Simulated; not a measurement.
## Geometry relaxation, with input and output: Si$_{4}$C$_{5}$ (part 1 of 3)

- system: Si$_{4}$C$_{5}$ (slab, 9 atoms in the cell)
- method: DFT PBE, scalar-relativistic, plane waves, PAW, PAW set soft_1, spin-polarised

The structure derives from an entry of the Crystallography Open Database. The input holds or restrains some coordinates. Forces given for the steps count only the free coordinates. Figures and captions count atoms from 1; the log counts them from 0 in places.

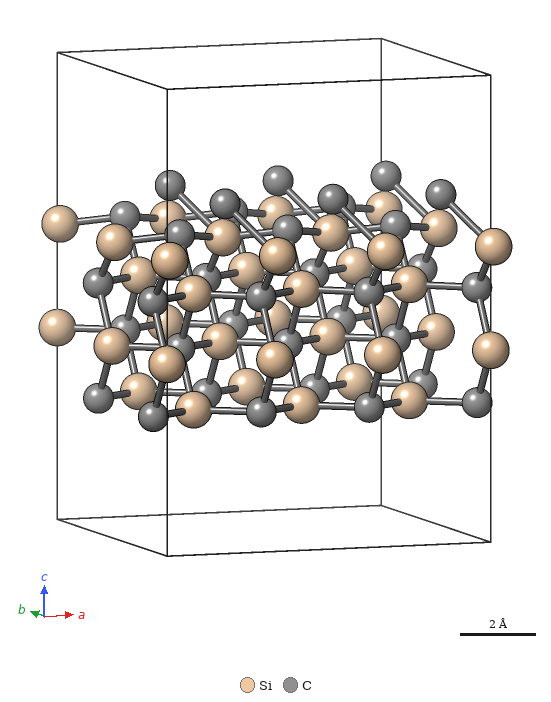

The structure as given in the input (ball-and-stick view of the 3 × 2 repeat of the cell, with the vacuum cut short, seen slightly off an axis). An atom can appear more than once, as a periodic image. Near neighbours in the periodic cell (some may lie outside the picture): Si has 3 C at 1.90 Å; C has 3 Si at 1.78 to 1.90 Å; Si has 4 C at 1.78 to 2.13 Å; C has 4 Si at 1.84 to 1.95 Å; C has 1 Si at 2.13 Å.

**The input**
```yaml
crystal:
  lattice:
    - [3.0967389898, 0.0, 0.0]
    - [0.0, 4.3794502785, 0.0]
    - [0.0, 0.0, 20.1332077354]
  atoms:
    - { symbol: Si, position: [0.5, 0.5, 0.1986767361] }
    - { symbol: C, position: [0.0, 0.25, 0.1986767361] }
    - { symbol: Si, position: [0.0, 0.0, 0.2755829855] }
    - { symbol: C, position: [0.5, 0.75, 0.2755829855] }
    - { symbol: Si, position: [0.5, 0.4971399429, 0.3554907314] }
    - { symbol: C, position: [0.0, 0.2559422922, 0.3541649494] }
    - { symbol: Si, position: [0.0, 0.9498901297, 0.4168952609] }
    - { symbol: C, position: [0.5, 0.7547377184, 0.4288043837] }
    - { symbol: C, position: [0.6666666667, 1.2547377184, 0.4818156673], spin: 2.0 }
basis:
  ecutwfc: 420
kpoints:
  mp_grid: { grid: [9, 6, 1] }
hamiltonian:
  xc: pbe
  pseudopotentials: { kind: paw, paw: { folder: soft_1 } }
scf:
  occupations: { method: gaussian, width: 0.05 }
output:
  forces: true
  eigenvalues: true
  populations: true
magnetization:
  spin_polarized: true
relax:
  adjacent_minimum: "off"
  f_tol: 0.025
  max_steps: 16
  constraints: [{ sites: [0, 1, 2, 3, 4, 5, 6, 7] }, { sites: [8], fix: xy }]
efield:
  axis: 3
  dipole_correction: true
  ramp_width: 0.04
```

Hardware: 2 threads of Arm Neoverse V1, 112 GiB of memory available, shared host.

Launch command:
```bash
dft run input.yaml --threads 2 --pin off --max-ram 6144MiB --backend cpu --events-out ev --progress --plain --runs-dir out
```

**Log**
```
Engine: dft, aarch64-unknown-linux-gnu
Pseudopotentials: kind: paw
Pseudopotential: Si, paw, valence charge 4, recommended cutoff 420 eV (normal), [file]
Pseudopotential: C, paw, valence charge 4, recommended cutoff 420 eV (normal), [file]
Functional definition: PBE
  parameter kappa = 0.804
  parameter beta = 0.06672455060314922
  exchange = pbe_x(kappa = kappa, mu = beta*pi^2/3)
  correlation = pbe_c(beta = beta)
Crystal: 9 atoms, lattice volume = 273.047 Å³
Basis set: ecut = 420 eV, 5299 PW (Γ), exchange–correlation on 48×60×270 points (8 copies of the dense FFT grid, shifted against one another)
Bands: 28, of which v1, the nominal top of the filled ones, is band 18 counted from 1 (17 counted from 0)
Symmetry: 1 space group operations
k-points: 28 of 54 (time reversal used)
Non-local potential: Si, projectors of the file, l = 0: 2, l = 1: 2, l = 2: 1
Non-local potential: C, projectors of the file, l = 0: 2, l = 1: 2, l = 2: 1
PAW form: soft (Blöchl's): semilocal exchange-correlation on the pseudo side does not see the compensation charge
PAW one-centre angular grid: Si, 110 points (default); XC on 64 Gauss nodes
PAW one-centre angular grid: C, 110 points (default); XC on 64 Gauss nodes
Initial density: superposition of atomic densities (neutral atoms: chi_scale 0, normalization atom)
Starting moments: Σ|m| = 2 μB on 1 of 9 sites
Initial wavefunctions: pseudopotential atomic-orbital guess
Functional: x = pbe(κ = 0.804, μ = 0.2195149727645171), c = pbe(β = 0.06672455060314922)
SCF iter   1: F=—  HF=-3796.568261 eV  |F-HF|=—  |Δ(HF+E_count)|=         —  Δρ=4.66e-2 (↑4.66e-2 ↓4.32e-2)  dr2=3.22e1  dr2_m=2.58e-1  M=1.325 μB ∫|m|=1.392 μB  β_m=0.30  ethr=3.10e-3  p=-0.000 e·Å  D=-2.01e-7 V/Å  ΔV_dip=0.00 eV  dr2_dipole=3.17e-3  V_vac-E_F(+/−)=7.41/7.41 eV  ⟨swp⟩=10.0  Hψ=11958  notcnv=0  defer=30
efield: sawtooth ramp at fractional position 0.8202 (placed from the atoms, in the widest stretch of the axis that holds none; the zero of the levels goes with the place), width 0.0400; the density the first Hamiltonian is built on has a dipole p = -0.000 e·Å; the dipole correction subtracts the counter field D = -2.01e-7 V/Å, which shifts the + side's vacuum level by +0.00 eV against the − side's; the planar-averaged density in the ramp window peaks in size at 1.4e-7 e/Å³
preconditioner: auto → LDOS  [metal: Δε(μ)=0.021 eV  Ē_g=11.330 eV  σ=0.050 eV  W_gap=0.23  n_scr=30 (ndim 8)  ℏωp=13.5 eV  f_vac=0.540  D(μ)=2.68/eV (n_scr^D=8)]
spin=Collinear: LDOS preconditioning applied to the charge; magnetization (m = ρ↑ − ρ↓) channel mixes plain (no charge-response kernel on spin).
SCF iter   2: F=—  HF=-3790.127973 eV  |F-HF|=—  |Δ(HF+E_count)|=    6.44e0  Δρ=2.83e-2 (↑2.83e-2 ↓2.03e-2)  dr2=1.76e1  dr2_m=2.57e-1  M=1.096 μB ∫|m|=1.188 μB  β_m=0.30  ethr=3.10e-3  p=-0.208 e·Å  D=-1.38e-1 V/Å  ΔV_dip=2.78 eV  dr2_dipole=5.40e0  V_vac-E_F(+/−)=7.53/4.75 eV  ⟨swp⟩=5.4  Hψ=4561  notcnv=0  defer=256  κ⁻¹=1.0e0(r=1)
SCF iter   3: F=—  HF=-3789.716708 eV  |F-HF|=—  |Δ(HF+E_count)|=   4.11e-1  Δρ=2.09e-2 (↑2.09e-2 ↓1.78e-2)  dr2=7.05e0  dr2_m=1.04e-1  M=1.108 μB ∫|m|=1.226 μB  β_m=0.30  ethr=3.10e-3  p=-0.114 e·Å  D=-7.57e-2 V/Å  ΔV_dip=1.52 eV  dr2_dipole=3.31e-1  V_vac-E_F(+/−)=6.92/5.40 eV  ⟨swp⟩=3.5  Hψ=2748  notcnv=0  defer=267  κ⁻¹=8.5e-2(r=2)
SCF iter   4: F=—  HF=-3788.481069 eV  |F-HF|=—  |Δ(HF+E_count)|=    1.24e0  Δρ=9.54e-3 (↑9.54e-3 ↓5.71e-3)  dr2=2.87e0  dr2_m=5.09e-2  M=1.156 μB ∫|m|=1.306 μB  β_m=0.30  ethr=3.10e-3  p=-0.142 e·Å  D=-9.43e-2 V/Å  ΔV_dip=1.90 eV  dr2_dipole=1.29e0  V_vac-E_F(+/−)=6.43/4.53 eV  ⟨swp⟩=3.4  Hψ=3371  notcnv=0  defer=282  κ⁻¹=8.8e-3(r=3)
SCF iter   5: F=—  HF=-3788.431342 eV  |F-HF|=—  |Δ(HF+E_count)|=   4.97e-2  Δρ=6.02e-3 (↑6.02e-3 ↓5.15e-3)  dr2=6.12e-1  dr2_m=2.73e-2  M=1.107 μB ∫|m|=1.268 μB  β_m=1.00  ethr=3.10e-3  p=-0.089 e·Å  D=-5.87e-2 V/Å  ΔV_dip=1.18 eV  dr2_dipole=1.27e-1  V_vac-E_F(+/−)=6.10/4.92 eV  ⟨swp⟩=2.0  Hψ=1638  notcnv=0  defer=280  κ⁻¹=5.7e-4(r=4)
SCF iter   6: F=—  HF=-3788.440728 eV  |F-HF|=—  |Δ(HF+E_count)|=   9.39e-3  Δρ=3.75e-3 (↑3.09e-3 ↓3.75e-3)  dr2=2.23e-1  dr2_m=6.70e-3  M=1.064 μB ∫|m|=1.209 μB  β_m=0.30  ethr=1.70e-3  p=-0.058 e·Å  D=-3.84e-2 V/Å  ΔV_dip=0.77 eV  dr2_dipole=5.87e-2  V_vac-E_F(+/−)=5.73/4.95 eV  ⟨swp⟩=3.5  Hψ=2438  notcnv=0  defer=281  κ⁻¹=2.3e-4(r=5)
SCF iter   7: F=—  HF=-3788.429610 eV  |F-HF|=—  |Δ(HF+E_count)|=   1.11e-2  Δρ=2.11e-3 (↑2.11e-3 ↓1.74e-3)  dr2=2.07e-2  dr2_m=5.84e-3  M=0.984 μB ∫|m|=1.142 μB  β_m=1.20  ethr=6.20e-4  p=-0.071 e·Å  D=-4.69e-2 V/Å  ΔV_dip=0.94 eV  dr2_dipole=1.58e-3  V_vac-E_F(+/−)=5.95/5.01 eV  ⟨swp⟩=1.9  Hψ=2116  notcnv=0  defer=288
Mixer restart at iter 7: flushing history
spin-set hold released at iteration 7 (site moments contracting): the magnetisation degrees of freedom join the quasi-Newton model from the next iteration; the mixer history was flushed
SCF iter   8: F=—  HF=-3788.438321 eV  |F-HF|=—  |Δ(HF+E_count)|=   8.71e-3  Δρ=1.08e-3 (↑1.08e-3 ↓8.55e-4)  dr2=1.14e-2  dr2_m=5.88e-4  M=0.965 μB ∫|m|=1.101 μB  β_m=0.41  ethr=5.76e-5  p=-0.072 e·Å  D=-4.75e-2 V/Å  ΔV_dip=0.96 eV  dr2_dipole=1.92e-3  V_vac-E_F(+/−)=5.94/4.98 eV  ⟨swp⟩=2.0  Hψ=2282  notcnv=0  defer=295
density mixer auto → msr1: a metal under ldos (density of states about μ 0.90 of a free-electron gas's, 30 screened modes)
SCF iter   9: F=—  HF=-3788.439933 eV  |F-HF|=—  |Δ(HF+E_count)|=   1.61e-3  Δρ=5.46e-4 (↑4.14e-4 ↓5.46e-4)  dr2=2.55e-3  dr2_m=2.18e-4  M=0.949 μB ∫|m|=1.069 μB  β_m=0.69  ethr=3.18e-5  p=-0.072 e·Å  D=-4.78e-2 V/Å  ΔV_dip=0.96 eV  dr2_dipole=6.05e-4  V_vac-E_F(+/−)=5.94/4.98 eV  ⟨swp⟩=2.1  Hψ=2223  notcnv=0  defer=295
SCF iter  10: F=—  HF=-3788.441345 eV  |F-HF|=—  |Δ(HF+E_count)|=   1.41e-3  Δρ=1.75e-4 (↑1.15e-4 ↓1.75e-4)  dr2=2.38e-4  dr2_m=4.14e-5  M=0.953 μB ∫|m|=1.070 μB  β_m=0.73  ethr=7.09e-6  p=-0.072 e·Å  D=-4.77e-2 V/Å  ΔV_dip=0.96 eV  dr2_dipole=8.79e-5  V_vac-E_F(+/−)=5.95/4.99 eV  ⟨swp⟩=2.5  Hψ=2242  notcnv=0  defer=295
SCF iter  11: F=—  HF=-3788.441413 eV  |F-HF|=—  |Δ(HF+E_count)|=   6.86e-5  Δρ=7.88e-5 (↑7.42e-5 ↓7.88e-5)  dr2=3.97e-5  dr2_m=1.16e-5  M=0.956 μB ∫|m|=1.073 μB  β_m=0.86  ethr=6.62e-7  p=-0.072 e·Å  D=-4.75e-2 V/Å  ΔV_dip=0.96 eV  dr2_dipole=1.39e-5  V_vac-E_F(+/−)=5.95/5.00 eV  ⟨swp⟩=2.3  Hψ=2013  notcnv=0  defer=295
SCF iter  12: F=—  HF=-3788.441446 eV  |F-HF|=—  |Δ(HF+E_count)|=   3.26e-5  Δρ=3.66e-5 (↑3.66e-5 ↓2.75e-5)  dr2=7.59e-6  dr2_m=1.80e-6  M=0.958 μB ∫|m|=1.077 μB  β_m=0.83  ethr=4.34e-8  p=-0.072 e·Å  D=-4.74e-2 V/Å  ΔV_dip=0.96 eV  dr2_dipole=1.22e-6  V_vac-E_F(+/−)=5.96/5.00 eV  ⟨swp⟩=19.4  Hψ=12827  notcnv=0
SCF iter  13: F=—  HF=-3788.441449 eV  |F-HF|=—  |Δ(HF+E_count)|=   2.98e-6  Δρ=2.46e-5 (↑2.46e-5 ↓1.85e-5)  dr2=4.53e-6  dr2_m=9.48e-7  M=0.958 μB ∫|m|=1.078 μB  β_m=0.92  ethr=2.11e-8  p=-0.072 e·Å  D=-4.75e-2 V/Å  ΔV_dip=0.96 eV  dr2_dipole=1.49e-6  V_vac-E_F(+/−)=5.96/5.00 eV  ⟨swp⟩=7.9  Hψ=7211  notcnv=0
SCF iter  14: F=—  HF=-3788.441452 eV  |F-HF|=—  |Δ(HF+E_count)|=   3.09e-6  Δρ=1.47e-5 (↑1.47e-5 ↓1.23e-5)  dr2=2.04e-6  dr2_m=3.15e-7  M=0.957 μB ∫|m|=1.079 μB  β_m=0.87  ethr=1.26e-8  p=-0.072 e·Å  D=-4.75e-2 V/Å  ΔV_dip=0.96 eV  dr2_dipole=5.32e-7  V_vac-E_F(+/−)=5.96/5.00 eV  ⟨swp⟩=7.0  Hψ=6873  notcnv=0
SCF iter  15: F=—  HF=-3788.441453 eV  |F-HF|=—  |Δ(HF+E_count)|=   9.86e-7  Δρ=9.29e-6 (↑9.29e-6 ↓6.53e-6)  dr2=1.17e-7  dr2_m=1.48e-7  M=0.957 μB ∫|m|=1.079 μB  β_m=0.93  ethr=5.65e-9  p=-0.072 e·Å  D=-4.75e-2 V/Å  ΔV_dip=0.96 eV  dr2_dipole=1.13e-8  V_vac-E_F(+/−)=5.96/5.00 eV  ⟨swp⟩=7.7  Hψ=6305  notcnv=0
SCF iter  16: F=-3788.441454 eV  HF=-3788.441453 eV  |F-HF|=8.89e-8  |Δ(HF+E_count)|=   4.52e-7  Δρ=5.75e-6 (↑5.25e-6 ↓5.75e-6)  dr2=4.04e-8  dr2_m=7.07e-8  M=0.957 μB ∫|m|=1.080 μB  ethr=3.25e-10  p=-0.072 e·Å  D=-4.75e-2 V/Å  ΔV_dip=0.96 eV  dr2_dipole=1.56e-9  V_vac-E_F(+/−)=5.96/5.00 eV  ⟨swp⟩=4.9  Hψ=5034  notcnv=0
SCF 1 converged in 16 iterations: F = -3788.441454 eV  dr2 = 4.04e-8
  greatest PAW one-centre occupation: 0.765 electrons in one spin orbital (limit 2), on the C atom at site 8 (counted from 0), in its partial waves of l = 0
relax step   1: F+E_penalty+E_count = -3788.44145351 eV  Δ(F+E_penalty+E_count) = +0.000e0 eV  max|allowed force component| = 6.368e-1 eV/Å  Δτ_max = 0.0000 Å  (16 SCF iters, dr2 threshold 1.56e-5 eV, accepted)
Initial density: handed on by an earlier stage of this run
Starting moments: Σ|m| = 2 μB on 1 of 9 sites; this step starts from the density that it was given
Initial wavefunctions: those handed on with the density
iter 1 solved again at ethr=4.19e-4 eV; its pass at ethr=3.10e-3 eV (dr2=1.51e-1 eV) is discarded
```
